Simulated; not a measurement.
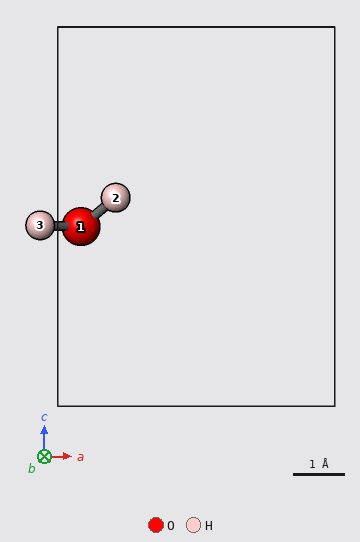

*The structure (ball-and-stick view of the cell of the calculation, with the vacuum cut short, along the b axis; atoms are numbered from 1 in the order of the input).*

Near neighbours in the crystal (not all of them lie inside the picture): O has 2 H at 0.97 to 1.03 Å; H has 1 O at 0.97 to 1.03 Å.

H2O: single-point calculation

System: H2O (molecule in a box, 3 atoms in the cell).
Method: DFT PBE+D3(BJ), scalar-relativistic, plane waves, PAW, no spin polarisation.

The structure derives from an entry of the Crystallography Open Database. It belongs to a series of runs on one base structure; here: the molecular layer at its places in the relaxed adsorbed structure. Figures and captions count atoms from 1; the log counts them from 0 in places.

### Input file
```yaml
crystal:
  lattice:
    - [6.3931260417, 0.0, 0.0]
    - [-3.1965630209, 5.5366095617, 0.0]
    - [0.0, 0.0, 27.061679291]
  atoms:
    - { symbol: O, position: [1.0839257425, 0.2895741665, 0.6812813758] }
    - { symbol: H, position: [1.2089630426, 0.2941932179, 0.7026260264] }
    - { symbol: H, position: [0.9365420767, 0.1168455328, 0.6821738545] }
basis:
  ecutwfc: 420
kpoints:
  mp_grid: { grid: [3, 3, 1] }
hamiltonian:
  xc: pbe
  dispersion: d3bj
scf:
  occupations: { method: gaussian, width: 0.05 }
output:
  forces: true
  eigenvalues: true
  write_density: true
  volumetric_format: npy
efield:
  axis: 3
  dipole_correction: true
  ramp_width: 0.04
```

Run on 4 threads of AMD EPYC (Zen 4), 16 GiB of memory available, shared host.

Launched with:
```bash
dft run input.yaml --threads 4 --pin off --max-ram 12288MiB --backend cpu --events-out ev --progress --plain --runs-dir out
```

### Output
```
Engine: dft, x86_64-unknown-linux-gnu
Pseudopotentials: kind: paw
Pseudopotential: O, paw, valence charge 6, recommended cutoff 420 eV (normal), O.paw
Pseudopotential: H, paw, valence charge 1, recommended cutoff 420 eV (normal), H.paw
Functional definition: PBE
  parameter kappa = 0.804
  parameter beta = 0.06672455060314922
  exchange = pbe_x(kappa = kappa, mu = beta*pi^2/3)
  correlation = pbe_c(beta = beta)
Crystal: 3 atoms, lattice volume = 957.882 Å³
Basis set: ecut = 420 eV, 18847 PW (Γ), exchange–correlation on 90×90×384 points (8 copies of the dense FFT grid, shifted against one another)
Bands: 8, of which v1, the nominal top of the filled ones, is band 4 counted from 1 (3 counted from 0)
Symmetry: 1 space group operations
Space group: P1 (ITA 1), of the structure as read, at distance tolerance 9.9e-5 Å
k-points: 5 of 9 (time reversal used)
Non-local potential: O, projectors of the file, l = 0: 2, l = 1: 2, l = 2: 1
Non-local potential: H, projectors of the file, l = 0: 2, l = 1: 1
PAW form: soft (Blöchl's): semilocal exchange-correlation on the pseudo side does not see the compensation charge
PAW one-centre angular grid: O, 110 points (default); XC on 64 Gauss nodes
PAW one-centre angular grid: H, 110 points (default); XC on 64 Gauss nodes
Initial density: superposition of atomic densities (neutral atoms: chi_scale 0, normalization atom), corrected by the library's trained network
Initial wavefunctions: pseudopotential atomic-orbital guess
Functional: x = pbe(κ = 0.804, μ = 0.2195149727645171), c = pbe(β = 0.06672455060314922)
SCF iter   1: F=—  HF=-599.131424 eV  |F-HF|=—  |Δ(HF+E_count)|=         —  Δρ=4.67e-4  dr2=3.00e-3  ethr=1.77e-3  p=0.167 e·Å  D=3.16e-2 V/Å  ΔV_dip=-0.86 eV  dr2_dipole=4.57e-6  V_vac-E_F(+/−)=4.14/5.00 eV  ⟨swp⟩=8.6  Hψ=431  notcnv=0
efield: sawtooth ramp at fractional position 0.1720 (placed from the atoms, in the widest stretch of the axis that holds none; the zero of the levels goes with the place), width 0.0400; the density the first Hamiltonian is built on has a dipole p = 0.167 e·Å; the dipole correction subtracts the counter field D = 3.16e-2 V/Å, which shifts the + side's vacuum level by -0.86 eV against the − side's; the planar-averaged density in the ramp window peaks in size at 4.2e-7 e/Å³
preconditioner: auto → Resta (q_TF=auto, 1.229 Å⁻¹)  ε∞=1.1  [insulator: Δε(μ)=5.489 eV  Ē_g=9.827 eV  σ=0.050 eV  W_gap=1.00  n_scr=40 (ndim 8)  ℏωp=2.9 eV  f_vac=0.907  D(μ)=0.00/eV (n_scr^D=0)  ε∞_Penn≈1.1  vacuum switching on, ρ_ref=7.0e-3 e/Å³]
SCF iter   2: F=—  HF=-599.131259 eV  |F-HF|=—  |Δ(HF+E_count)|=   1.65e-4  Δρ=2.25e-4  dr2=4.02e-4  ethr=3.75e-5  p=0.171 e·Å  D=3.23e-2 V/Å  ΔV_dip=-0.87 eV  dr2_dipole=2.52e-6  V_vac-E_F(+/−)=4.08/4.95 eV  ⟨swp⟩=2.0  Hψ=115  notcnv=0
SCF iter   3: F=—  HF=-599.131486 eV  |F-HF|=—  |Δ(HF+E_count)|=   2.26e-4  Δρ=6.99e-5  dr2=7.72e-5  ethr=5.03e-6  p=0.174 e·Å  D=3.28e-2 V/Å  ΔV_dip=-0.89 eV  dr2_dipole=5.67e-7  V_vac-E_F(+/−)=4.06/4.94 eV  ⟨swp⟩=3.0  Hψ=80  notcnv=0
SCF iter   4: F=—  HF=-599.131586 eV  |F-HF|=—  |Δ(HF+E_count)|=   1.00e-4  Δρ=4.57e-5  dr2=1.67e-5  ethr=9.65e-7  p=0.176 e·Å  D=3.32e-2 V/Å  ΔV_dip=-0.90 eV  dr2_dipole=7.19e-9  V_vac-E_F(+/−)=4.03/4.93 eV  ⟨swp⟩=2.2  Hψ=76  notcnv=0
SCF iter   5: F=—  HF=-599.131587 eV  |F-HF|=—  |Δ(HF+E_count)|=   7.00e-7  Δρ=6.19e-6  dr2=1.49e-7  ethr=2.09e-7  p=0.176 e·Å  D=3.32e-2 V/Å  ΔV_dip=-0.90 eV  dr2_dipole=6.29e-10  V_vac-E_F(+/−)=4.03/4.93 eV  ⟨swp⟩=2.0  Hψ=59  notcnv=0
SCF iter   6: F=-599.131589 eV  HF=-599.131589 eV  |F-HF|=9.54e-8  |Δ(HF+E_count)|=   2.43e-6  Δρ=1.22e-6  dr2=5.81e-9  ethr=1.25e-9  p=0.176 e·Å  D=3.32e-2 V/Å  ΔV_dip=-0.90 eV  dr2_dipole=2.85e-11  V_vac-E_F(+/−)=4.03/4.93 eV  ⟨swp⟩=12.2  Hψ=303  notcnv=0
SCF 1 converged in 6 iterations: F = -599.131589 eV  dr2 = 5.81e-9
  greatest PAW one-centre occupation: 0.865 electrons in one spin orbital (limit 2), on the O atom at site 0 (counted from 0), in its partial waves of l = 0
```

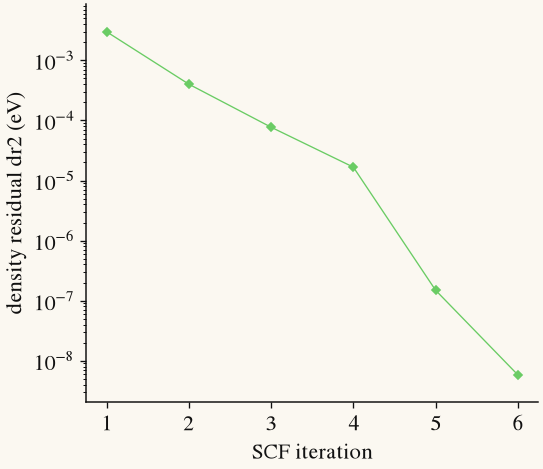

*Convergence of the self-consistent field: density residual dr2 against the SCF iteration.*

The residual falls at every step.

```
SCF converged after 6 iterations
Free energy (F): -599.131589 eV
Harris-Foulkes:  -599.131589 eV  (|F-HF|=9.54e-8)
Internal energy: -599.131589 eV  (E = F + TS)
E sigma→0 (E₀):  -599.131589 eV
Fermi energy:    -4.334464 eV
Dipole field:    D = 0.033236 V/Å  (p = 0.175935 e·Å, saw-weighted, corrected)
Work function:   Φ+ = 4.0333 eV   Φ− = 4.9327 eV
Levels:          The Fermi level and band energies are counted from a zero that moves with the ramp; work functions are not
--- Per-component energies (eV) ---
  E_band       = -107.509671
  E_kinetic    = 200.090796
  E_local      = -1491.037963  (includes V_loc(G=0)·N_el)
  E_nonlocal   = 51.258363
  E_hartree    = 642.189911
  E_xc         = -90.091113
  E_vxc        = -115.046032  (∫ρ·V_xc dr)
  E_paw        = -159.291728  (= ΣΔE_a)
  E_vpaw       = -37.217475  (= ΣTr[D̂ρ^β])
  E_aug_tail   = 0.000047  (compensation charges beyond the density's cutoff)
  E_efield     = 0.002924  (sawtooth field / dipole correction)
  E_vefield    = 0.062637  (∫n·V_field dr)
  E_ewald      = 247.758502
  E_disp       = -0.011328  (pairwise vdW)
  E_smearing   = -0.000000  (= −TS)
  E_closure    = -0.000000  (closes the sum)
  Σ components = -599.131589   (vs F -599.131589, Δ=0.00e0)
--- Forces (eV/Å), atoms counted from 1 ---
  atom   1  O     -0.99846746    -1.87783646    -0.02445018
  atom   2  H     -0.28451342    -0.42822541    -0.11640965
  atom   3  H      1.28296802     2.30602922     0.14083936
  max |Σ_I F_I| component: 3.26e-5 eV/Å
--- Band table (eV; the first three rows and the last of 5) ---
  k-point 0: bands = ["-24.7958", "-12.8782", "-9.0080", "-7.0663", "-1.6029", "-0.2054", "0.1471", "0.6666"]
  k-point 1: bands = ["-24.7957", "-12.8798", "-9.0126", "-7.0668", "-1.0915", "0.3202", "0.6073", "0.8050"]
  k-point 2: bands = ["-24.7957", "-12.8808", "-9.0094", "-7.0677", "-1.0560", "0.3135", "0.5419", "0.7731"]
  k-point 4: bands = ["-24.7957", "-12.8788", "-9.0114", "-7.0701", "-1.1480", "0.3138", "0.6271", "0.8499"]
```

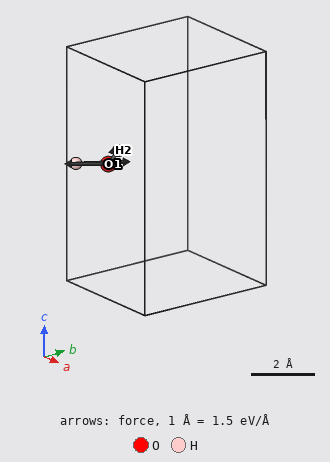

*Forces on the atoms as black arrows (ball-and-stick view of the cell of the calculation, with the vacuum cut short, seen slightly off an axis; atoms are numbered from 1 in the order of the input).*

The largest act on H3 (2.64 eV/Å); O1 (2.13 eV/Å). The geometry is not a stationary point of this energy.

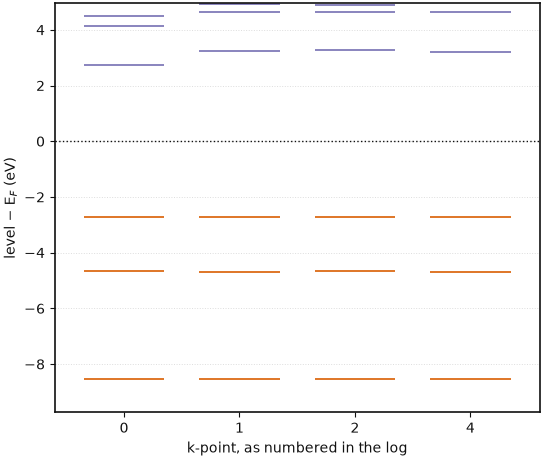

*Kohn–Sham levels near the Fermi level (dotted) at the few k-points that the log prints; levels within 0.02 eV of each other stand side by side.*

Among these points the highest filled and lowest empty levels are 5.46 eV apart, which is the gap on the mesh.

### Key numbers

- outcome: converged
- electrons treated: 8
- free energy: −599.1316 eV
- Fermi energy: −4.334 eV
- gap on the k-point mesh: 5.46 eV
- largest force (length of the vector): 2.643 eV/Å
- wall time: 1.4 s (CPU time 4.7 s)
- peak memory: 0.94 GiB
